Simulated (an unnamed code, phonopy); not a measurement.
# MgS (Niningerite, Fm-3m): thermal expansion from first principles, part 2 of 4

Wanted: α(T), C_P(T) and B(T) of MgS (Niningerite) in the quasi-harmonic approximation.

Experimental results on record:
- heat capacity C_P per formula unit 45.6 J/mol/K near room temperature (given in “High-Throughput Prediction of Finite-Temperature Properties using the Quasi-Harmonic Approximation”, 2016, arXiv:1603.06924)

unnamed code; DFT PBEsol, scalar-relativistic, plane waves, PAW.

So far. Step 4 (Relaxing to small residual forces and stress): The residual pressure is 0.0032 GPa, small enough for phonons. Step 5 (A new level, relaxed again): The residual pressure is -5.4e-4 GPa, small enough for phonons. The relaxed cell has a = 5.182 Å (conventional setting).

## (6) The quasi-harmonic study, cutoff 550 eV, k-mesh 8×8×8

Thermal expansion follows from how the free energy of the vibrations (and of the electrons in a metal) changes with strain, so the program makes strained cells, their phonons and a fit in one run.

Input file input.yaml:

```yaml
crystal:
  lattice:
    - [0.0, 2.5909905692, 2.5909905692]
    - [2.5909905692, 0.0, 2.5909905692]
    - [2.5909905692, 2.5909905692, 0.0]
  atoms:
    - { symbol: Mg, position: [0.0, 0.0, 0.0] }
    - { symbol: S, position: [0.5, 0.5, 0.5] }
kpoints:
  mp_grid: { grid: [8, 8, 8] }
hamiltonian:
  xc: pbesol
scf:
  occupations: { method: fixed }
output:
  eigenvalues: true
basis:
  ecutwfc: 550.0
phonons:
  method: dfpt
  qmesh: [4, 4, 4]
  temperatures: { t_max: 800.0, t_step: 50 }
  thermal_expansion: {}
```

Launch:

```sh
> dft run input.yaml --threads 4 --pin off --max-ram 16384MiB --backend cpu --events-out ev --progress --plain --runs-dir out
```

Numbers of over 12 decimals in the logs are rounded to 6 here.

What it wrote:

```text
[...]
Crystal: 2 atoms, lattice volume = 34.788 Å³
Basis set: ecut = 550 eV, 965 PW (Γ), exchange–correlation on 60×60×60 points (8 copies of the dense FFT grid, shifted against one another)
Bands: 12, of which v1, the nominal top of the filled ones, is band 8 counted from 1 (7 counted from 0)
Symmetry: 48 space group operations
[...]
k-points: 29 of 512
[...]
SCF iter   1: F=—  HF=-2799.921256 eV  |F-HF|=—  |Δ(HF+E_count)|=         —  Δρ=3.76e-3  dr2=6.69e-3  ethr=1.77e-3  ⟨swp⟩=5.2  Hψ=1878  notcnv=0  defer=48
[...]
SCF iter   9: F=-2799.918140 eV  HF=-2799.918140 eV  |F-HF|=4.55e-13  |Δ(HF+E_count)|=  1.23e-11  Δρ=1.57e-8  dr2=1.47e-13  ethr=1.00e-12  ⟨swp⟩=7.0  Hψ=1736  notcnv=0
SCF 1 converged in 9 iterations: F = -2799.918140 eV  dr2 = 1.47e-13
[...]
relax step   1: F+E_penalty+E_count = -2799.91814009 eV  Δ(F+E_penalty+E_count) = +0.000e0 eV  max|allowed force component| = 2.482e-30 eV/Å  Δτ_max = 0.0000 Å  (9 SCF iters, accepted)
SCF converged after 9 iterations
Free energy (F): -2799.918140 eV
[...]
Internal energy: -2799.918140 eV  (E = F + TS)
E sigma→0 (E₀):  -2799.918140 eV
Fermi energy:    6.477687 eV
[...]
--- Stress (GPa, compression-positive) ---
       -0.000539       0.000000      -0.000000
        0.000000      -0.000539      -0.000000
        0.000000      -0.000000      -0.000539
  P = ⅓ Tr σ = -0.0005 GPa (-0.005 kbar)
--- Band table (eV; the first three rows and the last of 29) ---
  k-point 0: bands = [... 4 lower, -6.2740, 6.4777, 6.4777, 6.4777, 10.1676, 14.2824, 14.2824, 14.2824]
  k-point 1: bands = [... 4 lower, -6.1174, 5.4014, 6.3724, 6.3724, 10.9719, 13.9730, 14.5378, 14.5378]
  k-point 2: bands = [... 4 lower, -5.6926, 3.6011, 6.1435, 6.1435, 11.3464, 14.1913, 14.1913, 14.7376]
  k-point 28: bands = [... 4 lower, -4.4808, 3.1486, 3.1486, 4.0525, 11.7235, 14.3089, 14.3089, 14.4830]
── thermal expansion: 3 new cells, 3 in all ──
thermal expansion: relaxation of cell 2
thermal expansion: relaxation of cell 3
── thermal expansion: 2 new cells, 5 in all ──
thermal expansion: relaxation of cell 4
thermal expansion: lower-state search of cell 4
thermal expansion: phonons of cell 4
thermal expansion: relaxation of cell 5
thermal expansion: phonons of cell 5
── thermal expansion: 6 new cells, 11 in all ──
thermal expansion: relaxation of cell 6
thermal expansion: relaxation of cell 7
thermal expansion: relaxation of cell 8
thermal expansion: relaxation of cell 9
thermal expansion: relaxation of cell 10
thermal expansion: relaxation of cell 11
thermal expansion: phonons of cell 6
thermal expansion: phonons of cell 7
thermal expansion: phonons of cell 8
--- Relaxed structure (1 steps of the walk, 1 accepted, 0 SCFs on fresh bases) ---
  F+E_penalty+E_count = -2799.91814009 eV   max|allowed force component| = 2.482e-30 eV/Å
  atoms:
    - { symbol: Mg, position: [0.0, 0.0, 0.0] }
    - { symbol: S, position: [0.5, 0.5, 0.5] }
--- Thermal expansion: 11 cells in 3 rounds, 0 GPa ---
  no lower state was reached at cell 4
  without vibrations: a 3.66420, b 3.66420, c 3.66420 Å, V 34.7876 Å³, B 78.12 GPa
  at 0 K: a 3.67459, b 3.67459, c 3.67459 Å, V 35.0843 Å³, B 76.24 GPa
  zero-point expansion: a +0.284, b +0.284, c +0.284, V +0.853 %
      T/K        a/Å        b/Å        c/Å       V/Å³ | expansion of a, b, c, V (1e-6/K)   | that of V in the mean from 25 °C | C_P, C_V (J/mol K of the cell) | B_T, B_S (GPa)
     0.00    3.67459    3.67459    3.67459    35.0843 |    0.00    0.00    0.00    0.00 |   29.48 |     0.000     0.000 |    76.24    76.24
   100.00    3.67552    3.67552    3.67552    35.1109 |    7.72    7.72    7.72   23.16 |   40.56 |    23.784    23.699 |    75.69    75.96
   200.00    3.67978    3.67978    3.67978    35.2332 |   14.24   14.24   14.24   42.73 |   46.69 |    40.903    40.331 |    73.87    74.92
   298.15    3.68542    3.68542    3.68542    35.3954 |   16.66   16.66   16.66   49.99 |       - |    46.404    45.264 |    71.81    73.62
   350.00    3.68869    3.68869    3.68869    35.4896 |   17.48   17.48   17.48   52.43 |   51.32 |    47.946    46.493 |    70.66    72.87
   450.00    3.69538    3.69538    3.69538    35.6831 |   18.74   18.74   18.74   56.21 |   53.53 |    49.916    47.828 |    68.36    71.35
   550.00    3.70252    3.70252    3.70252    35.8903 |   19.87   19.87   19.87   59.60 |   55.52 |    51.305    48.521 |    65.94    69.72
   650.00    3.71009    3.71009    3.71009    36.1110 |   21.02   21.02   21.02   63.05 |   57.46 |    52.486    48.924 |    63.39    68.01
   750.00    3.71813    3.71813    3.71813    36.3461 |   22.27   22.27   22.27   66.81 |   59.45 |    53.625    49.177 |    60.71    66.20
   800.00    3.72233    3.72233    3.72233    36.4696 |   22.95   22.95   22.95   68.86 |   60.48 |    54.211    49.269 |    59.31    65.26
  the static fit leaves 0.000 meV an atom of the energies and, of the stresses, 0.000 GPa of each cell's largest along a strain (root mean squares over the cells), whose Pulay part it has at -0.003 GPa
  vibrations' free energy: its fit leaves 0.0003 meV an atom at the most
  the electrons' free energy at temperature is not in it: every band gap is over 0.83 eV
  free energies summed between the sampled wave vectors
  estimated error of the fitted expansion in any direction: up to 0.111e-6/K, at 800 K (an estimate, not a bound: it was exceeded on models of known expansion)
  by sums over the sampled wave vectors an expansion of the volume parts by up to 0.17e-6/K
  by a static energy of one degree less an expansion of the volume parts by up to 0.08e-6/K
  band gaps on the cells' k-points are 2.555 to 2.785 eV
```

Wall time 4.6 min (4 threads of Intel Xeon Platinum 8488C (Sapphire Rapids), shared host); peak memory 1.1 GiB.

This step gave:

* volume expansion coefficient at 298 K: 49.99 1e-6/K
* C_P at 298 K: 23.20 J/mol-atom/K
* entropy at 298 K: 26.09 J/mol-atom/K
* isothermal bulk modulus at 298 K: 71.81 GPa
* Grüneisen parameter at 298 K: 1.690
* volume at 298 K: 17.70 Å³/atom
* principal linear expansion coefficients at 298 K: 16.66, 16.66, 16.66 1e-6/K

Strained cells of the study; zero-point energy where phonons were solved; the pressures are stresses at a fixed cutoff and can carry an offset from the finite basis. Expansion cells, by row:

```
cell  |a| (Å)  |b| (Å)  |c| (Å)  V (Å³/atom)  E - E_lowest (meV/atom)  pressure, compression positive (GPa)  gap (eV)  zero-point energy (meV/atom)
   1    3.664    3.664    3.664        17.39                        0                                -0.003     2.727                             -
   2    3.694    3.694    3.694        17.81                    2.385                                -1.782     2.679                             -
   3    3.635    3.635    3.635        16.98                    2.462                                 1.957     2.773                             -
   4    3.664    3.664    3.664         17.4                        0                                -0.018     2.726                         41.74
   5    3.683    3.683    3.683        17.66                    0.964                                -1.151     2.696                         40.67
   6    3.701    3.701    3.701        17.93                    3.803                                -2.225     2.666                         39.59
   7     3.72     3.72     3.72         18.2                    8.431                                -3.229     2.636                         38.52
   8    3.739    3.739    3.739        18.48                     14.8                                 -4.17     2.605                         37.45
   9    3.628    3.628    3.628        16.88                    3.825                                 2.464     2.785                             -
  10    3.646    3.646    3.646        17.14                    0.934                                 1.186     2.756                             -
  11    3.769    3.769    3.769        18.92                    28.39                                -5.544     2.555                             -
```

Quasi-harmonic; a, b, c are the run's own cell vectors. Expansion, by row:

```
T (K)  a (Å)  b (Å)  c (Å)  alpha (deg)  beta (deg)  gamma (deg)  cell volume (Å³/cell)  alpha_a (1e-6/K)  alpha_b (1e-6/K)  alpha_c (1e-6/K)  alpha_V (1e-6/K)  C_P (J/mol-atom/K)  C_V (J/mol-atom/K)  S (J/mol-atom/K)  B_T (GPa)  B_S (GPa)  Grueneisen  extrapolation  fit error (1e-6/K)
    0  3.675  3.675  3.675           60          60           60                  35.08                 0                 0                 0                 0                   0                   0                 0      76.24      76.24           -              0                   0
   50  3.675  3.675  3.675           60          60           60                  35.09              1.64              1.64              1.64              4.93               3.074               3.073             0.943      76.19      76.22       1.291              0                   0
  100  3.676  3.676  3.676           60          60           60                  35.11              7.72              7.72              7.72             23.16               11.89               11.85             5.853      75.69      75.96       1.564              0                0.01
  150  3.677  3.677  3.677           60          60           60                  35.16              11.9              11.9              11.9             35.69               17.47               17.32             11.85      74.84       75.5       1.633              0                0.02
  200   3.68   3.68   3.68           60          60           60                  35.23             14.24             14.24             14.24             42.73               20.45               20.17             17.32      73.87      74.92       1.661              0                0.03
  250  3.683  3.683  3.683           60          60           60                  35.31             15.69             15.69             15.69             47.07               22.16               21.73             22.09      72.84      74.28       1.678              0                0.03
298.1  3.685  3.685  3.685           60          60           60                   35.4             16.66             16.66             16.66             49.99                23.2               22.63             26.09      71.81      73.62        1.69              0                0.02
  300  3.686  3.686  3.686           60          60           60                   35.4              16.7              16.7              16.7             50.09               23.23               22.66             26.23      71.77      73.59       1.691              0                0.02
  350  3.689  3.689  3.689           60          60           60                  35.49             17.48             17.48             17.48             52.43               23.97               23.25             29.87      70.66      72.87       1.703              0                0.01
  400  3.692  3.692  3.692           60          60           60                  35.58             18.14             18.14             18.14             54.41               24.52               23.64             33.11      69.53      72.12       1.715              0                0.02
  450  3.695  3.695  3.695           60          60           60                  35.68             18.74             18.74             18.74             56.21               24.96               23.91             36.02      68.36      71.35       1.726              0                0.04
  500  3.699  3.699  3.699           60          60           60                  35.78              19.3              19.3              19.3             57.91               25.33               24.11             38.67      67.16      70.55       1.738              0                0.05
  550  3.703  3.703  3.703           60          60           60                  35.89             19.87             19.87             19.87              59.6               25.65               24.26              41.1      65.94      69.72       1.751              0                0.06
  600  3.706  3.706  3.706           60          60           60                     36             20.43             20.43             20.43              61.3               25.95               24.37             43.35      64.68      68.88       1.763              0                0.06
  650   3.71   3.71   3.71           60          60           60                  36.11             21.02             21.02             21.02             63.05               26.24               24.46             45.43      63.39      68.01       1.777              0                0.04
  700  3.714  3.714  3.714           60          60           60                  36.23             21.63             21.63             21.63             64.88               26.53               24.53             47.39      62.07      67.12       1.791              0                0.03
  750  3.718  3.718  3.718           60          60           60                  36.35             22.27             22.27             22.27             66.81               26.81               24.59             49.23      60.71       66.2       1.805              0                0.06
  800  3.722  3.722  3.722           60          60           60                  36.47             22.95             22.95             22.95             68.86               27.11               24.64             50.97      59.31      65.26       1.821              0                0.11
```

The expansion coefficient by temperature; values in 1e-6/K:

```
temperature (K)  volume  principal 1
              0       0            0
             50    4.93         1.64
            100    23.2         7.72
            150    35.7         11.9
            200    42.7         14.2
            250    47.1         15.7
            298    50.0         16.7
            300    50.1         16.7
            350    52.4         17.5
            400    54.4         18.1
            450    56.2         18.7
            500    57.9         19.3
            550    59.6         19.9
            600    61.3         20.4
            650    63.0         21.0
            700    64.9         21.6
            750    66.8         22.3
            800    68.9         22.9
```

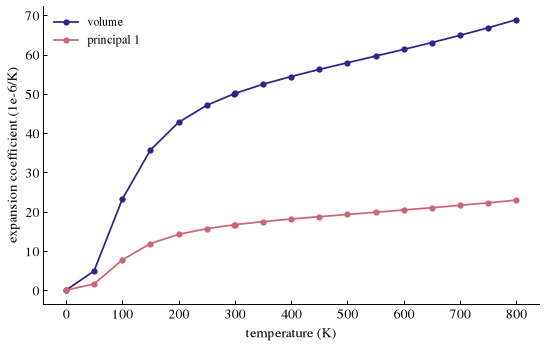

Expansion coefficient, plotted against temperature.

At 298 K the volume expansion is 50.0 × 10⁻⁶/K and B_T is 71.8 GPa.

## (7) Free-energy fit

This step: DFT PBEsol, scalar-relativistic, plane waves, PAW (phonopy 4.10.0).

Numbers from this step:

| Item | Value |
| --- | --- |
| volume expansion coefficient at 300 K | 49.96 1e-6/K |
| isothermal bulk modulus at 300 K | 71.79 GPa |
| C_P at 300 K | 23.29 J/mol-atom/K |
| Grüneisen parameter at 300 K | 1.687 |

The energy (each curve on its own zero) by volume; values in meV/atom:

```
volume (Å³/atom)  static  F at 0 K  F at 300 K  F at 800 K
          17.397       0      2.14        4.41        10.9
          17.660    0.96      2.04        3.24        6.59
          17.928     3.8       3.8        3.86        3.98
          18.200    8.43      7.36        6.23        3.01
          18.475    14.8      12.7        10.3        3.57
```

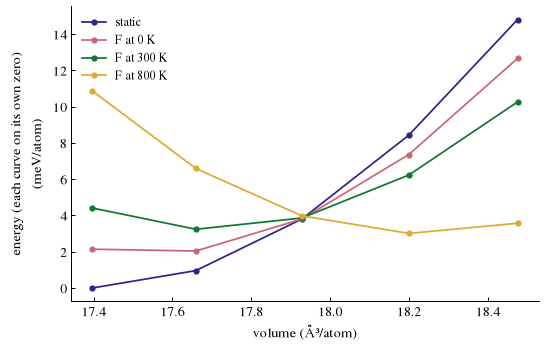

Energy (each curve on its own zero), plotted against volume.

Phonopy-qha, vinet fit of F(V) at each temperature. Qha vinet, by row:

```
T (K)  fitted volume (Å³/atom)  alpha_V (1e-6/K)  B_T (GPa)  C_P (J/mol-atom/K)  Grueneisen
  100                    17.56             22.04       75.7                11.4       1.489
  150                    17.58             34.78      74.86               17.34       1.592
  200                    17.62             42.28      73.89               20.47       1.644
  250                    17.66             46.84      72.86               22.21        1.67
  300                     17.7             49.96      71.79               23.29       1.687
  350                    17.74             52.36      70.68               24.02       1.701
  400                    17.79             54.37      69.54               24.57       1.714
  450                    17.84             56.18      68.37                  25       1.726
  500                    17.89             57.91      67.17               25.36       1.738
  550                    17.95              59.6      65.94               25.68       1.751
  600                       18             61.31      64.68               25.98       1.764
  650                    18.06             63.07      63.39               26.27       1.777
  700                    18.11             64.91      62.07               26.55       1.791
  750                    18.17             66.84      60.71               26.83       1.806
```

Volume expansion coefficient against temperature; values in 1e-6/K:

```
temperature (K)  phonopy-qha, Vinet  unnamed's own study
            100                22.0                23.2
            150                34.8                35.7
            200                42.3                42.7
            250                46.8                47.1
            300                50.0                50.1
            350                52.4                52.4
            400                54.4                54.4
            450                56.2                56.2
            500                57.9                57.9
            550                59.6                59.6
            600                61.3                61.3
            650                63.1                63.0
            700                64.9                64.9
            750                66.8                66.8
```

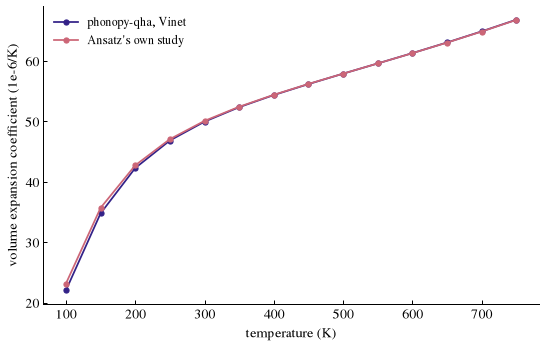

Volume expansion coefficient, plotted against temperature.

The fit gives a volume expansion of 50.0 × 10⁻⁶/K at 300 K, against 50.0 at 298 K from the study itself, whose static fit uses more cells.

(Part 2 of 4 ends here.)

[Logs are printed without paths, hosts, clocks, repeated set-up lines and the standing remarks that a program may print on its own settings, such as how far it seeks lower states.]

[Hosts, paths, dates, database ids (printed as entryN), source tags and the programs' standing remarks are cut or masked in the printed files.]

[A step with changed settings may run another functional than the one named; its input shows which.]
